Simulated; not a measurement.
**Charge state +1 of V_Li-Cl_F in LiF (Fm-3m)**

One charge state (+1) of a complex in LiF (Fm-3m), run in a cell of 54 host atoms with 1 site emptied and Cl put on another atom's site.

Program: an electronic-structure code. Level of theory: plane-wave PAW DFT, PBEsol; relaxation and single points of a defect supercell at fixed charge in a uniform background. Results are calculated unless marked as measured.

**1. Set-up**

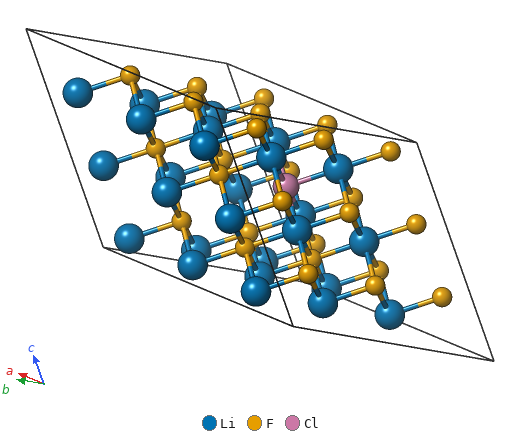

The cell as given, from a free direction (lithium blue, fluorine orange, chlorine pink).

The cell holds 53 atoms: 26 Li, 26 F and 1 Cl. Its edges and angles: a = 8.499 Å, b = 8.499 Å, c = 8.499 Å, α = 60.0°, β = 60.0°, γ = 60.0°. It derives from LiF (space group Fm-3m). Nearest the centre at fractional (0.583, 0.583, 0.417): Cl28 at 1.00 Å, Li33 at 2.24 Å, Li45 at 2.24 Å, F32 at 2.24 Å, F44 at 2.24 Å, Li35 at 2.24 Å, Li47 at 2.24 Å, F46 at 2.24 Å. The cell carries charge +1.

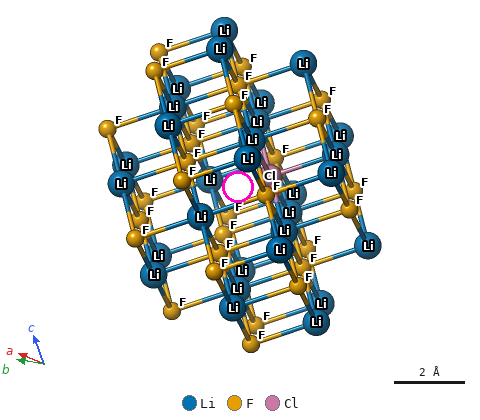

The atoms within 5 Å of the centre. A ring marks the centre wherever it is empty.

As a file:

```xyz
53
Lattice="0.0000 6.0099 6.0099 6.0099 0.0000 6.0099 6.0099 6.0099 0.0000" Properties=species:S:1:pos:R:3 pbc="T T T"
Li    0.0000    0.0000    0.0000
F     2.0033    2.0033    2.0033
Li    2.0033    2.0033    0.0000
F     4.0066    4.0066    2.0033
Li    4.0066    4.0066    0.0000
F     6.0099    6.0099    2.0033
Li    2.0033    0.0000    2.0033
F     4.0066    2.0033    4.0066
Li    4.0066    2.0033    2.0033
F     6.0099    4.0066    4.0066
Li    6.0099    4.0066    2.0033
F     8.0132    6.0099    4.0066
Li    4.0066    0.0000    4.0066
F     6.0099    2.0033    6.0099
Li    6.0099    2.0033    4.0066
F     8.0132    4.0066    6.0099
Li    8.0132    4.0066    4.0066
F    10.0165    6.0099    6.0099
Li    0.0000    2.0033    2.0033
F     2.0033    4.0066    4.0066
Li    2.0033    4.0066    2.0033
F     4.0066    6.0099    4.0066
Li    4.0066    6.0099    2.0033
F     6.0099    8.0132    4.0066
Li    2.0033    2.0033    4.0066
F     4.0066    4.0066    6.0099
Li    4.0066    4.0066    4.0066
Cl    6.0099    6.0099    6.0099
Li    6.0099    6.0099    4.0066
F     8.0132    8.0132    6.0099
Li    4.0066    2.0033    6.0099
F     6.0099    4.0066    8.0132
Li    6.0099    4.0066    6.0099
F     8.0132    6.0099    8.0132
Li    8.0132    6.0099    6.0099
F    10.0165    8.0132    8.0132
Li    0.0000    4.0066    4.0066
F     2.0033    6.0099    6.0099
Li    2.0033    6.0099    4.0066
F     4.0066    8.0132    6.0099
Li    4.0066    8.0132    4.0066
F     6.0099   10.0165    6.0099
Li    2.0033    4.0066    6.0099
F     4.0066    6.0099    8.0132
Li    4.0066    6.0099    6.0099
F     6.0099    8.0132    8.0132
Li    6.0099    8.0132    6.0099
F     8.0132   10.0165    8.0132
Li    4.0066    4.0066    8.0132
F     6.0099    6.0099   10.0165
F     8.0132    8.0132   10.0165
Li    8.0132    8.0132    8.0132
F    10.0165   10.0165   10.0165
```

Screening for the image-charge correction: ε∞ = 2.09, ε0 = 9.46, from a response run on this crystal (DFPT, PBEsol) at that run's own cell.

The cell's shortest repeat is 8.5 Å.

**2. Geometry, PBEsol**

Random displacements of about 0.05 Å break the site symmetry at the start, so that the relaxation can reach a distorted minimum if there is one. Forces are taken at one point at (¼, ¼, ¼). The cell holds 1 electron fewer than the neutral one, with a uniform background that keeps it neutral on the whole.

A first try with fixed occupations did not converge (60 cycles in all, 11 s). This run has a Fermi–Dirac width of 0.01 eV.

File qp1.relax_smeared/input.yaml:

```yaml
crystal:
  lattice:
    - [0.0, 2.00329385, 2.00329385]
    - [2.00329385, 0.0, 2.00329385]
    - [2.00329385, 2.00329385, 0.0]
  atoms:
    - { symbol: Li, position: [0.0, 0.0, 0.0] }
    - { symbol: F, position: [0.5, 0.5, 0.5] }
  supercell: [3, 3, 3]
  defects: [{ vacancy: 50 }, { substitution: { at: 27, symbol: Cl } }]
total_charge: 1
basis:
  ecutwfc: 420
  xc_grid: 2
hamiltonian:
  xc: pbesol
  pseudopotentials: { kind: paw, paw: { folder: soft_1 }, xc_functional: pbe }
kpoints:
  mp_grid: { grid: [1, 1, 1], shift: [0.25, 0.25, 0.25] }
scf:
  occupations: { method: fermi_dirac, width: 0.01 }
  max_iter: 60
output:
  forces: true
  charged_corrections:
    epsilon: 2.09
    static_epsilon: 9.46
    defect_position: [0.583333, 0.583333, 0.416667]
relax:
  f_tol: 0.02
  max_steps: 80
  random_displacement: { amplitude: 0.05, seed: 461 }
checkpoint:
  write: "../qp1.relax_smeared.run"
  compress: false
  write_wavefunctions: true
  write_every: 100000
```

Command:

```console
$ dft run input.yaml --threads 4 --pin off --max-ram 7536MiB --backend cpu --events-out ev --progress --plain --runs-dir out
```

Numbers of over 12 decimals in the logs are rounded to 6 here.

The program printed:

```text
[... repeated set-up lines and file paths are left out, and long positions are rounded to six places ...]
Engine: dft, aarch64-unknown-linux-gnu
Pseudopotentials: kind: paw
Pseudopotential: Li, paw, valence charge 3, recommended cutoff 420 eV (normal), soft_1/Li.paw
Pseudopotential: F, paw, valence charge 7, recommended cutoff 420 eV (normal), soft_1/F.paw
Pseudopotential: Cl, paw, valence charge 7, recommended cutoff 420 eV (normal), soft_1/Cl.paw
Functional definition: PBEsol
  exchange = pbesol_x
  correlation = pbesol_c
Crystal: 53 atoms, lattice volume = 434.138 Å³
Basis set: ecut = 420 eV, 8441 PW (Γ), exchange–correlation on 120×120×120 points (8 copies of the dense FFT grid, shifted against one another)
Bands: 186, of which v1, the nominal top of the filled ones, is band 133 counted from 1 (132 counted from 0)
Symmetry: 1 space group operations
k-points: 1
Non-local potential: Li, projectors of the file, l = 0: 3, l = 1: 2, l = 2: 1
Non-local potential: F, projectors of the file, l = 0: 2, l = 1: 2, l = 2: 1
Non-local potential: Cl, projectors of the file, l = 0: 2, l = 1: 2, l = 2: 1
PAW form: soft (Blöchl's): semilocal exchange-correlation on the pseudo side does not see the compensation charge
PAW frozen core: F, regenerated for the run's functional, and the local potential with it (the file was generated under x = pbe(κ = 0.804, μ = 0.219515), c = pbe(β = 0.066725))
PAW frozen core: Cl, regenerated for the run's functional, and the local potential with it (the file was generated under x = pbe(κ = 0.804, μ = 0.219515), c = pbe(β = 0.066725))
PAW one-centre angular grid: Li, 110 points (default); XC on 64 Gauss nodes
PAW one-centre angular grid: F, 110 points (default); XC on 64 Gauss nodes
PAW one-centre angular grid: Cl, 110 points (default); XC on 64 Gauss nodes
Initial density: superposition of atomic densities (chi_scale 0.1, normalization cell, long waves kept (reshape's long-wave potential 0.18 eV rms))
Initial wavefunctions: pseudopotential atomic-orbital guess
Functional: x = pbesol(κ = 0.804, μ = 0.123457), c = pbesol(β = 0.046)
SCF iter   1: F=—  HF=-27228.005373 eV  |F-HF|=—  |Δ(HF+E_count)|=         —  Δρ=9.40e-2  dr2=3.63e1  ethr=3.10e-3  ⟨swp⟩=6.0  Hψ=779  notcnv=0  defer=29
preconditioner: auto → Resta (q_TF=auto, 2.514 Å⁻¹)  ε∞=2.9  [insulator: Δε(μ)=0.330 eV  Ē_g=19.008 eV  σ=0.010 eV  W_gap=1.00  n_scr=112 (ndim 8)  ℏωp=26.1 eV  f_vac=0.000  D(μ)=0.00/eV (n_scr^D=0)  ε∞_Penn≈2.9]
SCF iter   2: F=—  HF=-27227.475966 eV  |F-HF|=—  |Δ(HF+E_count)|=   5.29e-1  Δρ=5.22e-2  dr2=7.99e0  ethr=3.10e-3  ⟨swp⟩=2.0  Hψ=267  notcnv=0  defer=43
SCF iter   3: F=—  HF=-27227.414253 eV  |F-HF|=—  |Δ(HF+E_count)|=   6.17e-2  Δρ=4.26e-2  dr2=6.69e0  ethr=3.01e-3  ⟨swp⟩=2.0  Hψ=306  notcnv=0  defer=43
SCF iter   4: F=—  HF=-27227.464581 eV  |F-HF|=—  |Δ(HF+E_count)|=   5.03e-2  Δρ=2.62e-2  dr2=3.39e0  ethr=2.52e-3  ⟨swp⟩=2.0  Hψ=152  notcnv=0  defer=43
SCF iter   5: F=—  HF=-27227.296197 eV  |F-HF|=—  |Δ(HF+E_count)|=   1.68e-1  Δρ=2.61e-2  dr2=2.49e0  ethr=1.28e-3  ⟨swp⟩=1.0  Hψ=214  notcnv=0  defer=43
SCF iter   6: F=—  HF=-27227.237084 eV  |F-HF|=—  |Δ(HF+E_count)|=   5.91e-2  Δρ=3.13e-2  dr2=3.20e0  ethr=9.36e-4  ⟨swp⟩=1.0  Hψ=143  notcnv=0  defer=43
SCF iter   7: F=—  HF=-27227.220492 eV  |F-HF|=—  |Δ(HF+E_count)|=   1.66e-2  Δρ=1.52e-2  dr2=1.26e0  ethr=9.36e-4  ⟨swp⟩=1.0  Hψ=143  notcnv=0  defer=43
SCF iter   8: F=—  HF=-27227.178358 eV  |F-HF|=—  |Δ(HF+E_count)|=   4.21e-2  Δρ=1.09e-2  dr2=7.24e-1  ethr=4.75e-4  ⟨swp⟩=1.0  Hψ=143  notcnv=0  defer=43
SCF iter   9: F=—  HF=-27227.164283 eV  |F-HF|=—  |Δ(HF+E_count)|=   1.41e-2  Δρ=1.07e-2  dr2=4.55e-1  ethr=2.72e-4  ⟨swp⟩=1.0  Hψ=143  notcnv=0  defer=43
SCF iter  10: F=—  HF=-27227.158377 eV  |F-HF|=—  |Δ(HF+E_count)|=   5.91e-3  Δρ=8.46e-3  dr2=2.68e-1  ethr=1.71e-4  ⟨swp⟩=1.0  Hψ=143  notcnv=0  defer=43
SCF iter  11: F=—  HF=-27227.157590 eV  |F-HF|=—  |Δ(HF+E_count)|=   7.87e-4  Δρ=8.22e-3  dr2=4.11e-1  ethr=1.01e-4  ⟨swp⟩=1.0  Hψ=214  notcnv=0  defer=43
SCF iter  12: F=—  HF=-27227.149554 eV  |F-HF|=—  |Δ(HF+E_count)|=   8.04e-3  Δρ=3.91e-3  dr2=8.59e-2  ethr=1.01e-4  ⟨swp⟩=1.0  Hψ=143  notcnv=0  defer=43
SCF iter  13: F=—  HF=-27227.147734 eV  |F-HF|=—  |Δ(HF+E_count)|=   1.82e-3  Δρ=1.52e-3  dr2=1.27e-2  ethr=3.23e-5  ⟨swp⟩=1.0  Hψ=143  notcnv=0  defer=43
SCF iter  14: F=—  HF=-27227.147738 eV  |F-HF|=—  |Δ(HF+E_count)|=   3.34e-6  Δρ=2.91e-3  dr2=4.99e-2  ethr=4.78e-6  ⟨swp⟩=1.0  Hψ=143  notcnv=0  defer=43  recentre
SCF iter  15: F=—  HF=-27227.147754 eV  |F-HF|=—  |Δ(HF+E_count)|=   1.60e-5  Δρ=2.55e-3  dr2=3.81e-2  ethr=4.78e-6  ⟨swp⟩=1.0  Hψ=143  notcnv=0  defer=43
SCF iter  16: F=—  HF=-27227.147133 eV  |F-HF|=—  |Δ(HF+E_count)|=   6.20e-4  Δρ=8.07e-4  dr2=3.70e-3  ethr=4.78e-6  ⟨swp⟩=1.0  Hψ=143  notcnv=0  defer=43
SCF iter  17: F=—  HF=-27227.147417 eV  |F-HF|=—  |Δ(HF+E_count)|=   2.84e-4  Δρ=4.27e-4  dr2=6.23e-4  ethr=1.39e-6  ⟨swp⟩=1.0  Hψ=143  notcnv=0  defer=43
SCF iter  18: F=—  HF=-27227.147384 eV  |F-HF|=—  |Δ(HF+E_count)|=   3.38e-5  Δρ=2.29e-4  dr2=3.18e-4  ethr=2.34e-7  ⟨swp⟩=1.0  Hψ=143  notcnv=0  defer=43
SCF iter  19: F=—  HF=-27227.147382 eV  |F-HF|=—  |Δ(HF+E_count)|=   1.51e-6  Δρ=3.78e-4  dr2=7.43e-4  ethr=1.19e-7  ⟨swp⟩=1.0  Hψ=143  notcnv=0  defer=43  recentre
SCF iter  20: F=—  HF=-27227.147374 eV  |F-HF|=—  |Δ(HF+E_count)|=   7.97e-6  Δρ=1.35e-4  dr2=9.85e-5  ethr=1.19e-7  ⟨swp⟩=1.0  Hψ=143  notcnv=0  defer=43
SCF iter  21: F=-27227.147366 eV  HF=-27227.147371 eV  |F-HF|=4.72e-6  |Δ(HF+E_count)|=   3.03e-6  Δρ=3.70e-5  dr2=5.32e-6  ethr=3.76e-9  ⟨swp⟩=2.0  Hψ=415  notcnv=0
SCF 1 converged in 21 iterations: F = -27227.147366 eV  dr2 = 5.32e-6
  greatest PAW one-centre occupation: 1.000 electrons in one spin orbital (limit 2), on the Li atom at site 28 (counted from 0), in its partial waves of l = 0
relax step   1: F+E_penalty+E_count = -27227.14736643 eV  Δ(F+E_penalty+E_count) = +0.000e0 eV  max|allowed force component| = 3.009e0 eV/Å  Δτ_max = 0.0000 Å  (21 SCF iters, dr2 threshold 1.00e-5 eV, accepted)
[... the SCF cycles and remarks between the steps are left out from here to the last step ...]
relax step   2: F+E_penalty+E_count = -27228.10390042 eV  Δ(F+E_penalty+E_count) = -9.565e-1 eV  max|allowed force component| = 1.981e0 eV/Å  Δτ_max = 0.0859 Å  (15 SCF iters, dr2 threshold 1.00e-4 eV, accepted)
relax step   3: F+E_penalty+E_count = -27229.10559170 eV  Δ(F+E_penalty+E_count) = -1.002e0 eV  max|allowed force component| = 9.620e-1 eV/Å  Δτ_max = 0.2000 Å  (18 SCF iters, dr2 threshold 1.00e-4 eV, accepted)
relax step   4: F+E_penalty+E_count = -27229.31905046 eV  Δ(F+E_penalty+E_count) = -2.135e-1 eV  max|allowed force component| = 4.577e-1 eV/Å  Δτ_max = 0.2000 Å  (14 SCF iters, dr2 threshold 1.00e-4 eV, accepted)
relax step   5: F+E_penalty+E_count = -27229.43037940 eV  Δ(F+E_penalty+E_count) = -1.113e-1 eV  max|allowed force component| = 3.243e-1 eV/Å  Δτ_max = 0.1963 Å  (20 SCF iters, dr2 threshold 4.74e-5 eV, accepted)
relax step   6: F+E_penalty+E_count = -27229.53316827 eV  Δ(F+E_penalty+E_count) = -1.028e-1 eV  max|allowed force component| = 4.561e-1 eV/Å  Δτ_max = 0.1953 Å  (19 SCF iters, dr2 threshold 2.38e-5 eV, accepted)
relax step   7: F+E_penalty+E_count = -27229.63283907 eV  Δ(F+E_penalty+E_count) = -9.967e-2 eV  max|allowed force component| = 3.401e-1 eV/Å  Δτ_max = 0.1951 Å  (15 SCF iters, dr2 threshold 1.00e-4 eV, accepted)
relax step   8: F+E_penalty+E_count = -27229.72070930 eV  Δ(F+E_penalty+E_count) = -8.787e-2 eV  max|allowed force component| = 1.561e-1 eV/Å  Δτ_max = 0.1955 Å  (14 SCF iters, dr2 threshold 6.44e-5 eV, accepted)
relax step   9: F+E_penalty+E_count = -27229.73291320 eV  Δ(F+E_penalty+E_count) = -1.220e-2 eV  max|allowed force component| = 3.107e-1 eV/Å  Δτ_max = 0.1951 Å  (16 SCF iters, dr2 threshold 5.14e-6 eV, accepted)
relax step  10: F+E_penalty+E_count = -27230.00530893 eV  Δ(F+E_penalty+E_count) = -2.724e-1 eV  max|allowed force component| = 1.085e0 eV/Å  Δτ_max = 0.2000 Å  (12 SCF iters, dr2 threshold 2.03e-5 eV, accepted)
relax step  11: F+E_penalty+E_count = -27230.40930552 eV  Δ(F+E_penalty+E_count) = -4.040e-1 eV  max|allowed force component| = 1.116e0 eV/Å  Δτ_max = 0.1948 Å  (6 SCF iters, dr2 threshold 1.00e-4 eV, accepted)
relax step  12: F+E_penalty+E_count = -27230.60480277 eV  Δ(F+E_penalty+E_count) = -1.955e-1 eV  max|allowed force component| = 7.306e-1 eV/Å  Δτ_max = 0.1936 Å  (6 SCF iters, dr2 threshold 1.00e-4 eV, accepted)
relax step  13: F+E_penalty+E_count = -27230.67250572 eV  Δ(F+E_penalty+E_count) = -6.770e-2 eV  max|allowed force component| = 1.965e-1 eV/Å  Δτ_max = 0.1094 Å  (6 SCF iters, dr2 threshold 1.00e-4 eV, accepted)
relax step  14: F+E_penalty+E_count = -27230.68668086 eV  Δ(F+E_penalty+E_count) = -1.418e-2 eV  max|allowed force component| = 6.819e-2 eV/Å  Δτ_max = 0.0438 Å  (6 SCF iters, dr2 threshold 2.79e-6 eV, accepted)
SCF iter   1: F=—  HF=-27230.688502 eV  |F-HF|=—  |Δ(HF+E_count)|=         —  Δρ=2.27e-3  dr2=6.20e-3  ethr=2.03e-5  ⟨swp⟩=5.0  Hψ=495  notcnv=0  defer=49
SCF iter   2: F=—  HF=-27230.690037 eV  |F-HF|=—  |Δ(HF+E_count)|=   1.54e-3  Δρ=1.13e-3  dr2=1.64e-3  ethr=2.33e-6  ⟨swp⟩=2.0  Hψ=216  notcnv=0  defer=49
SCF iter   3: F=—  HF=-27230.690852 eV  |F-HF|=—  |Δ(HF+E_count)|=   8.16e-4  Δρ=9.01e-5  dr2=3.00e-5  ethr=6.16e-7  ⟨swp⟩=2.0  Hψ=263  notcnv=0  defer=49
SCF iter   4: F=—  HF=-27230.691359 eV  |F-HF|=—  |Δ(HF+E_count)|=   5.07e-4  Δρ=2.18e-5  dr2=2.17e-6  ethr=1.13e-8  ⟨swp⟩=2.0  Hψ=249  notcnv=0  defer=49
SCF iter   5: F=—  HF=-27230.691359 eV  |F-HF|=—  |Δ(HF+E_count)|=   5.13e-7  Δρ=7.62e-6  dr2=2.71e-7  ethr=8.17e-10  ⟨swp⟩=2.0  Hψ=249  notcnv=0  defer=49
SCF iter   6: F=-27230.691359 eV  HF=-27230.691359 eV  |F-HF|=1.69e-8  |Δ(HF+E_count)|=   2.93e-8  Δρ=2.74e-6  dr2=2.56e-8  ethr=3.76e-11  ⟨swp⟩=4.0  Hψ=535  notcnv=0
SCF 15 converged in 6 iterations: F = -27230.691359 eV  dr2 = 2.56e-8
relax step  15: F+E_penalty+E_count = -27230.69135928 eV  Δ(F+E_penalty+E_count) = -4.678e-3 eV  max|allowed force component| = 1.600e-2 eV/Å  Δτ_max = 0.0200 Å  (6 SCF iters, accepted)
NSCF: frozen V_eff on 1 k-points
the band table was solved once a step of the walk had ended and its energy, with any forces and stress, was formed, with the checks that follow a solve (843 applications of the Hamiltonian). They found nothing against the state; [...]
SCF converged after 6 iterations
Free energy (F): -27230.691359 eV
Harris-Foulkes:  -27230.691359 eV  (|F-HF|=1.69e-8)
Internal energy: -27230.691359 eV  (E = F + TS)
E sigma→0 (E₀):  -27230.691359 eV
Fermi energy:    3.693206 eV
--- Per-component energies (eV) ---
  E_band       = -3013.530412
  E_kinetic    = 5755.840783
  E_local      = -17336.059931  (includes V_loc(G=0)·N_el)
  E_nonlocal   = 1804.357188
  E_hartree    = 6039.211649
  E_xc         = -2331.599208
  E_vxc        = -2990.638799  (∫ρ·V_xc dr)
  E_paw        = -6383.805518  (= ΣΔE_a)
  E_vpaw       = -2325.479298  (= ΣTr[D̂ρ^β])
  E_aug_tail   = 0.025547  (compensation charges beyond the density's cutoff)
  E_ewald      = -14779.843812
  E_core_change = 1.181941  (= ΣΔE_core)
  E_smearing   = -0.000000  (= −TS)
  E_closure    = 0.000000  (closes the sum)
  E_deformation_potential = 15.703928  (in the stress; not in F)
  Σ components = -27230.691359   (vs F -27230.691359, Δ=0.00e0)
--- Forces (eV/Å), atoms counted from 1 ---
  atom   1  Li     0.00415544     0.00105076    -0.00782369
  atom   2  F     -0.00232382     0.00133561     0.00064053
  [... 23 atoms left out ...]
  atom  26  F     -0.00010321     0.00249951    -0.00063587
  [... 1 atom left out ...]
  atom  28  Cl     0.01376478     0.00059418     0.00432767
  [... 3 atoms left out ...]
  atom  32  F     -0.00097377     0.00490568     0.00413208
  atom  33  Li    -0.00147242    -0.00002575    -0.00266280
  atom  34  F     -0.01215997    -0.00338893     0.00341095
  atom  35  Li    -0.00648425    -0.00031004     0.00002545
  [... 8 atoms left out ...]
  atom  44  F      0.00444555     0.00416870    -0.01600000
  atom  45  Li     0.00127589    -0.00250607     0.00315268
  atom  46  F      0.00075409     0.00199210    -0.00427902
  atom  47  Li    -0.00223616    -0.00189171     0.00191208
  [... 6 atoms left out ...]
  max |Σ_I F_I| component: 8.71e-5 eV/Å
--- Charged-cell corrections in eV (Makov–Payne, q = +1.000 e, ε = 9.460) ---
  F (periodic)     = -27230.691359  (uncorrected; the corrections below are reported, never added to it)
  E_corr1          = +0.290309  (monopole, q²α_M/2εL)
  F Makov-Payne    = -27230.401050  (F + E_corr1; no measured alignment; for a localised charge, not one spread in a band: unchecked)
  no potential alignment in this run, which stands beside a crystal: run the host's input off dft write-host-input, and read the two finished runs by dft place-levels (neither reads a slab, a wire or a sheet, whose cell leaves a vacuum)
--- Band table (eV) ---
  k-point 0: bands = ["-39.1877", "-39.1814", "-39.0424", "-39.0293", [... 178 left out ...] "18.3222", "18.4315", "18.5544", "18.5961"]
--- Relaxed structure (15 steps of the walk, 15 accepted, 0 SCFs on fresh bases) ---
  F+E_penalty+E_count = -27230.69135928 eV   max|allowed force component| = 1.600e-2 eV/Å
  atoms:
    - { symbol: Li, position: [-0.003646, -0.003383, 0.002682] }
    - { symbol: F, position: [0.177851, 0.150868, 0.167764] }
    [... 23 atoms left out ...]
    - { symbol: F, position: [0.500045, 0.496338, 0.170195] }
    [... 1 atom left out ...]
    - { symbol: Cl, position: [0.618401, 0.619323, 0.380311] }
    [... 3 atoms left out ...]
    - { symbol: F, position: [0.484456, 0.796322, 0.204502] }
    - { symbol: Li, position: [0.299695, 0.667462, 0.331854] }
    - { symbol: F, position: [0.473248, 0.876655, 0.525590] }
    - { symbol: Li, position: [0.320001, 0.686987, 0.679005] }
    [... 8 atoms left out ...]
    - { symbol: F, position: [0.875757, 0.473598, 0.123516] }
    - { symbol: Li, position: [0.686458, 0.320331, 0.312590] }
    - { symbol: F, position: [0.795481, 0.485337, 0.512787] }
    - { symbol: Li, position: [0.667255, 0.300300, 0.699326] }
    [... 6 atoms left out ...]
```

Wall time 59 s (4 threads of Arm Neoverse V2, shared host); peak memory 0.8 GiB; 3.6 min of CPU time.

Relaxation path:

```tsv
step	energy less that of the first step (eV)	largest force component (eV/Å)
1	0.0000	3.0094
2	-0.9565	1.9807
3	-1.9582	0.9620
4	-2.1717	0.4577
5	-2.2830	0.3243
6	-2.3858	0.4561
7	-2.4855	0.3402
8	-2.5733	0.1561
9	-2.5855	0.3107
10	-2.8579	1.0851
11	-3.2619	1.1161
12	-3.4574	0.7306
13	-3.5251	0.1965
14	-3.5393	0.0682
15	-3.5440	0.0160
```

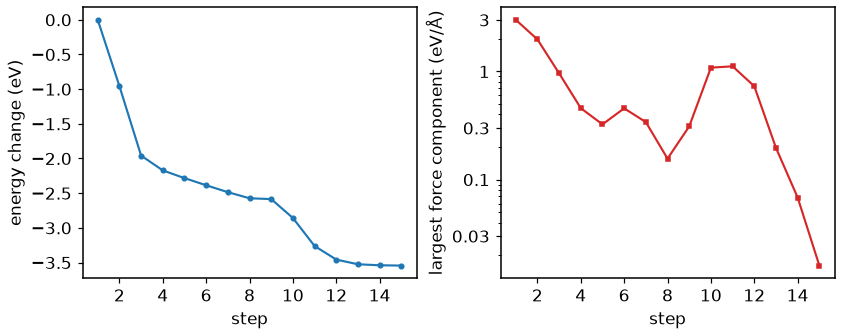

Energy and largest force along the relaxation.

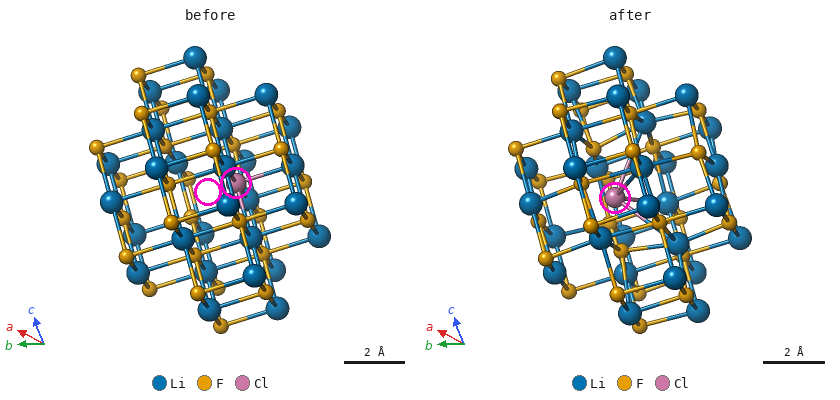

Before and after: the atoms that start within 5 Å of the centre. Cl28, which moves most, is ringed if it is among them. A ring with no atom in it marks the empty centre.

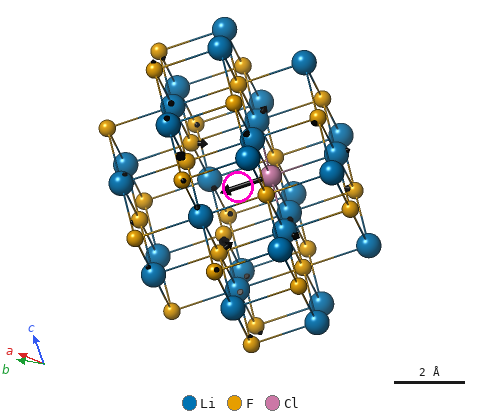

Displacements in the relaxation from the typed sites near the centre, scaled, the mean shift taken out; the longest in the cell stands for 1.43 Å. A ring marks the centre wherever it is empty.

The atoms that moved most (Å, from the sites as typed, ahead of the random displacement, the mean shift of all atoms taken out):

```tsv
atom	dx	dy	dz	length
Cl28	0.001	-0.002	1.432	1.432
F34	0.417	-0.001	0.103	0.429
F44	-0.415	0.002	0.099	0.427
F46	-0.009	-0.145	-0.313	0.344
F32	0.008	0.140	-0.313	0.343
Li33	-0.001	-0.205	-0.194	0.282
Li47	0.000	0.206	-0.192	0.281
Li45	-0.200	0.000	0.044	0.205
```

The largest force component ends at 0.0160 eV/Å, within the tolerance of 0.02 eV/Å. The energy fell by 3.54 eV, counted from the randomly displaced start.

The atoms nearest to the centre after the run:

```tsv
atom	distance (Å)
Cl28	0.427
F46	1.976
F32	1.991
Li35	2.400
Li45	2.406
Li47	2.507
Li33	2.518
F34	2.656
F44	2.659
```

Among the atoms that came to bonding distance: F32–Cl28 1.88 Å (from 2.83); F46–Cl28 1.88 Å (from 2.83).

[end of part 1 of 2]

[Logs are printed without paths, hosts, clocks, repeated set-up lines and the standing remarks that a program may print on its own settings, such as how far it seeks lower states.]

[Hosts, paths, dates, database ids (printed as entryN), source tags and the programs' standing remarks are cut or masked in the printed files.]

[A defect's name tells the site on which it was built; relaxed atoms can leave that site.]

[For some hosts the program warned that the k-mesh of the response run may be too coarse for force constants and the static dielectric constant; such warnings are not shown here.]
